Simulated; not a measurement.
# S_i (4-fold void) (0) in a 56-atom cell of MgSc2S4 (Fd-3m), part 2 of 2

Aim: the structure, spin and electronic states of S_i (4-fold void) in MgSc2S4 (Fd-3m) with charge 0. The model is a cell of 56 host atoms with 1 S put in.

Plane-wave PAW DFT, PBEsol; relaxation and single points of a defect supercell.

So far. Step 2 (Relaxing the atoms, PBEsol): Among the atoms that came to bonding distance: S49–S57 2.11 Å (from 2.36).

### 3. Single point on the relaxed structure

Level of this step: plane-wave PAW DFT, PBEsol; single point of a neutral defect supercell on the structure relaxed with PBEsol.

The relaxed structure is kept and the sampling changed to a 2×2×2 shifted mesh. This run also reports how far each state near the gap is spread.

The sampling is now a 2×2×2 shifted mesh.

Input file q0.point/input.yaml:

```yaml
crystal:
  checkpoint: "../q0.relax.run"
  host: checkpoint
basis:
  ecutwfc: 420
  xc_grid: 2
hamiltonian:
  xc: pbesol
kpoints:
  mp_grid: { grid: [2, 2, 2], shift: [0.5, 0.5, 0.5] }
scf:
  occupations: { method: fermi_dirac, width: 0.01 }
  max_iter: 60
output:
  forces: true
  eigenvalues: true
  charged_corrections:
    epsilon: 6.61
    static_epsilon: 15.67
    defect_position: [0.161988, 0.125, 0.088012]
  eigenstates: { localisation: true }
  populations: true
  band_densities: [{ bands: [v1, v1] }, { bands: [c1, c1] }]
  write_density: true
  write_potential: true
  volumetric_format: npy
checkpoint:
  read: "../q0.relax.run"
  write: "../q0.point.run"
  compress: false
  write_wavefunctions: false
  write_every: 100000
```

Run with:

```console
$ dft run input.yaml --threads 4 --pin off --max-ram 14131MiB --backend cpu --events-out ev --progress --plain --runs-dir out
```

Numbers of over 12 decimals in the logs are rounded to 6 here.

Output:

```text
[...]
crystal.checkpoint: the structure is that of <dir>, a `relax` run, at its step 14: its result, under pbesol at a charge of 0 e; 57 atoms read, 0 with a starting moment; crystal.structure_sha256 for this input is
[...]
Crystal: 57 atoms, lattice volume = 1184.527 Å³
Basis set: ecut = 420 eV, 23031 PW (Γ), exchange–correlation on 144×144×144 points (8 copies of the dense FFT grid, shifted against one another)
Bands: 284, of which v1, the nominal top of the filled ones, is band 227 counted from 1 (226 counted from 0)
Symmetry: 1 space group operations
[...]
k-points: 4 of 8 (time reversal used)
[...]
iter 1 solved again at ethr=1.25e-6 eV; its pass at ethr=3.10e-3 eV (dr2=5.69e-3 eV) is discarded
[...]
SCF iter   7: F=-78381.003572 eV  HF=-78381.003572 eV  |F-HF|=1.93e-8  |Δ(HF+E_count)|=   3.80e-8  Δρ=1.46e-6  dr2=4.57e-8  ethr=2.20e-11  ⟨swp⟩=12.0  Hψ=7088  notcnv=0
SCF 1 converged in 7 iterations: F = -78381.003572 eV  dr2 = 4.57e-8
[...]
SCF converged after 7 iterations
Free energy (F): -78381.003572 eV
[...]
Internal energy: -78381.003572 eV  (E = F + TS)
E sigma→0 (E₀):  -78381.003572 eV
Fermi energy:    7.100594 eV
[...]
--- Forces (eV/Å), atoms counted from 1 ---
  atom   1  Mg     0.00681983    -0.01089457    -0.01582183
  atom   2  Mg    -0.00280578    -0.00091882    -0.00410748
  [... 2 atoms left out ...]
  atom   5  Mg     0.01057011     0.00218446    -0.00063076
  [... 15 atoms left out ...]
  atom  21  Sc     0.04039091     0.00296901     0.01458980
  [... 3 atoms left out ...]
  atom  25  S     -0.03023861     0.01769670     0.06549053
  [... 9 atoms left out ...]
  atom  35  S     -0.05454314    -0.00612983     0.03728623
  [... 1 atom left out ...]
  atom  37  S      0.00606751    -0.00318300     0.01090242
  [... 8 atoms left out ...]
  atom  46  S     -0.01197112    -0.01290678    -0.00317306
  [... 2 atoms left out ...]
  atom  49  S     -0.04309769    -0.07268227    -0.12669780
  [... 3 atoms left out ...]
  atom  53  S      0.00090834     0.01483379     0.00525232
  [... 3 atoms left out ...]
  atom  57  S      0.06789281     0.05848001     0.02017228
  max |Σ_I F_I| component: 3.15e-5 eV/Å
--- Band table (eV) ---
[...]
[... further k-points left out ...]
--- Löwdin populations: 57 sites ---
  site symbol       q [e]
     0     Mg      8.5392
     1     Mg      8.5586
  [... 2 atoms left out ...]
     4     Mg      8.5584
  [... 15 atoms left out ...]
    20     Sc     10.2132
  [... 3 atoms left out ...]
    24      S      6.6557
  [... 9 atoms left out ...]
    34      S      6.6823
  [... 1 atom left out ...]
    36      S      6.6854
  [... 8 atoms left out ...]
    45      S      6.6838
  [... 2 atoms left out ...]
    48      S      6.2969
  [... 3 atoms left out ...]
    52      S      6.6757
  [... 3 atoms left out ...]
    56      S      6.3016
  spilling = 0.005184 (of n_electrons = 454.000000)
--- Band densities, each state counted as filled ---
  window                                       electrons  max residual (eV)  cut levels
  bands: [v1, v1]                               2.000000             2.9e-9           0
  bands: [c1, c1]                               2.000000             1.7e-4           0
```

Wall time 88 s (4 threads of Arm Neoverse V2, shared host); peak memory 5.6 GiB.

The column dr2 measures how far the density is from self-consistency, as an energy; F and HF (Harris–Foulkes) agree once it is small.

Under PBEsol at a 2×2×2 shifted mesh the largest force component on this structure is 0.13 eV/Å, so it isn't at rest in these settings.

From eigenstates.tsv, first k-point; energies on the run's zero. The participation number counts the atoms that a state is spread over, of 57; bands count from 0.

```
spin  band  energy (eV)  occupation  participation  largest share on  share
both   221        5.648        2.00           33.4               S44   0.07
both   222        5.716        2.00           28.6               S27   0.07
both   223        5.736        2.00           26.0               S49   0.10
both   224        5.939        2.00           35.1               S43   0.05
both   225        5.972        2.00           37.1               S43   0.04
both   226        6.154        2.00           10.1               S57   0.20
both   227        7.959        0.00           37.6               Sc9   0.06
both   228        8.066        0.00           28.7              Sc19   0.07
both   229        8.142        0.00           24.6              Sc18   0.09
both   230        8.228        0.00           30.1              Sc21   0.08
both   231        8.256        0.00           30.7              Sc14   0.07
```

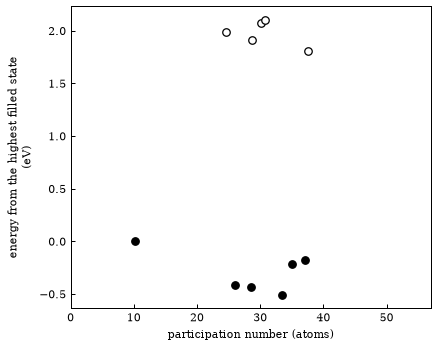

States next to the filling edge at the first k-point: energy against spread. Filled marks are occupied, open marks empty.

Under PBEsol at the first k-point of a 2×2×2 shifted mesh, the highest filled state is spread over 10 of 57 atoms, and the lowest empty one, 1.81 eV above it, is spread over 38 of 57 atoms.

Valence electrons by atom (Löwdin), nearest atoms first, with the excess over far atoms of the same element, which can also hold differences between inequivalent host sites (the log counts sites from 0):

```
atom  distance from the centre (Å)  electrons  excess
 S57                          1.25      6.302  -0.398
 Mg5                          2.37      8.558   0.000
 Mg1                          2.44      8.539  -0.019
 S25                          2.48      6.656  -0.044
 S46                          2.81      6.684  -0.016
 S53                          2.89      6.676  -0.024
 S49                          3.04      6.297  -0.403
 S37                          3.07      6.685  -0.014
```

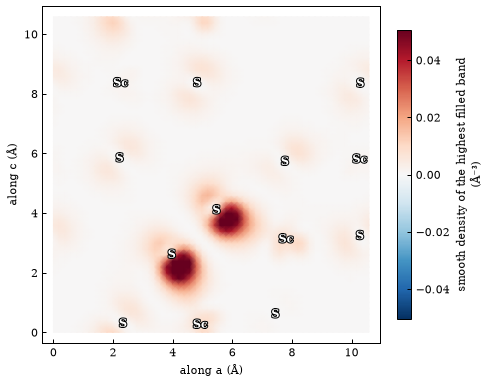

Smooth density of the highest filled band in the ac plane at fractional y = 0.125, through the centre, with atoms of Sc and S within 0.45 Å of it.

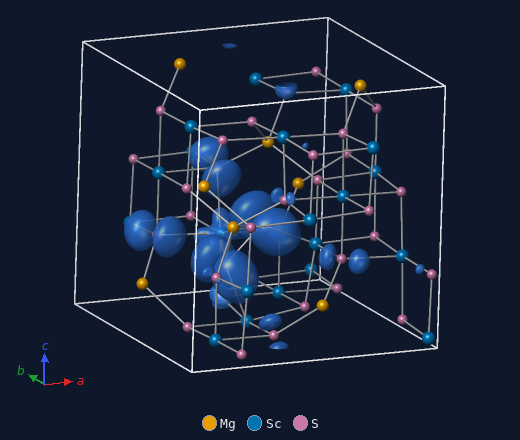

Surfaces of smooth density of the highest filled band = ±0.014 Å⁻³, which hold about 50 % of the integral of its size. The two colours are the two signs.

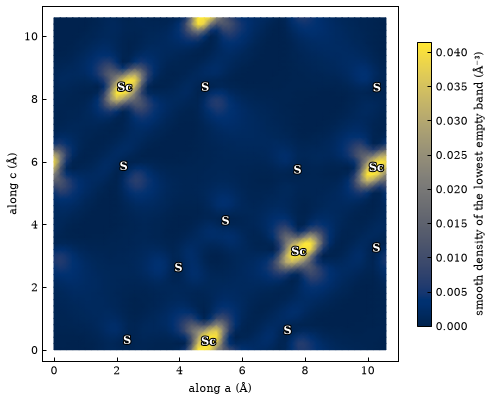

Smooth density of the lowest empty band in the ac plane at fractional y = 0.125, through the centre, with atoms of Sc and S within 0.45 Å of it.

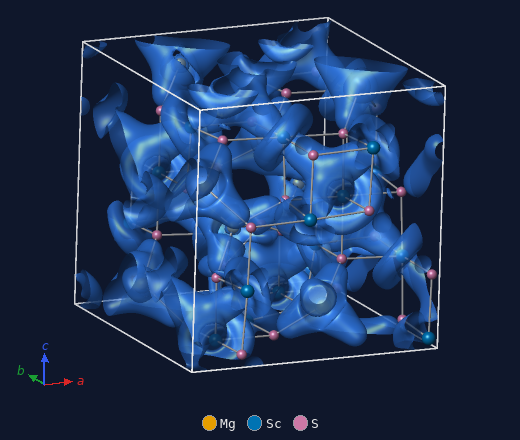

Surface of smooth density of the lowest empty band = 0.002 Å⁻³, which holds about 70 % of the integral of its size.

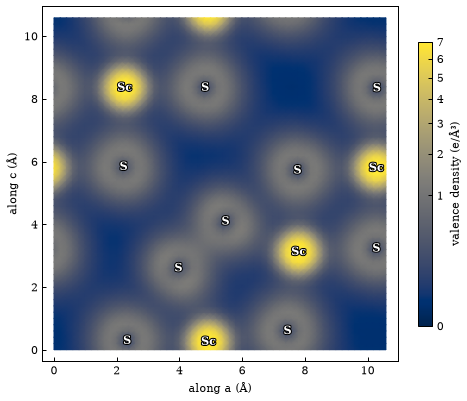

Valence density in the ac plane at fractional y = 0.125, through the centre, with atoms of Sc and S within 0.45 Å of it. It is the smooth field of the valence electrons, not physical close to the nuclei. The colour scale is stretched toward low values.

From the caveats of place-levels on the PBEsol run of this state at a 2×2×2 shifted mesh, each cut to its opening words:

- charge 0: its displacements don't fall off away from the defect: farther atoms stand 0.03 Å off the host's places

### 4. What came out

```yaml
charge: 0
total_moment: none, the run has no spin polarisation
energy_gained_in_the_first_finished_relaxation_of_this_state_as_set_up: 3.98 eV, from the start as set up
largest_displacement_from_the_places_given_at_the_start: 1.26 Å
neighbours_of_s57: S 2.11, Sc 2.53, Mg 2.55, Sc 2.62, S 2.82, S 3.25, Mg 3.28 Å
highest_filled_state_at_the_first_k_point: spread over 10 of 57 atoms
lowest_empty_state_at_the_first_k_point: 1.81 eV above it, spread over 38 of 57 atoms
```

**Reading.** At charge 0 the cell relaxes by 3.98 eV from its start (a figure that depends in part on that start) in its first finished relaxation; after the last one (PBEsol) atoms stand up to 1.26 Å from the places given at the start; at the first k-point the highest filled state is spread over 10 of 57 atoms and the lowest empty one lies 1.81 eV above it. place-levels (PBEsol) holds charge 0 at 0 μB, and puts (+1/0) at 0.04 eV and (0/−1) at 1.47 eV (with band filling) above the valence top, with a gap of 1.46 eV. The energy fell by 3.977 eV from the randomly displaced start; against the sites as typed, S57 ends farthest off, by 1.26 Å, once the mean shift is taken out. S57 ends 1.25 Å from where it was put, so the defect's name tells the start alone. What this leaves open: PBEsol makes the gap too small and tends to spread out bound carriers; force components of up to 0.13 eV/Å remain in a run at the final settings.

[Logs are printed without paths, hosts, clocks, repeated set-up lines and the standing remarks that a program may print on its own settings, such as how far it seeks lower states.]

[Hosts, paths, dates, database ids (printed as entryN), source tags and the programs' standing remarks are cut or masked in the printed files.]

[A defect's name tells the site on which it was built; relaxed atoms can leave that site.]

[For some hosts the program warned that the k-mesh of the response run may be too coarse for force constants and the static dielectric constant; such warnings are not shown here.]
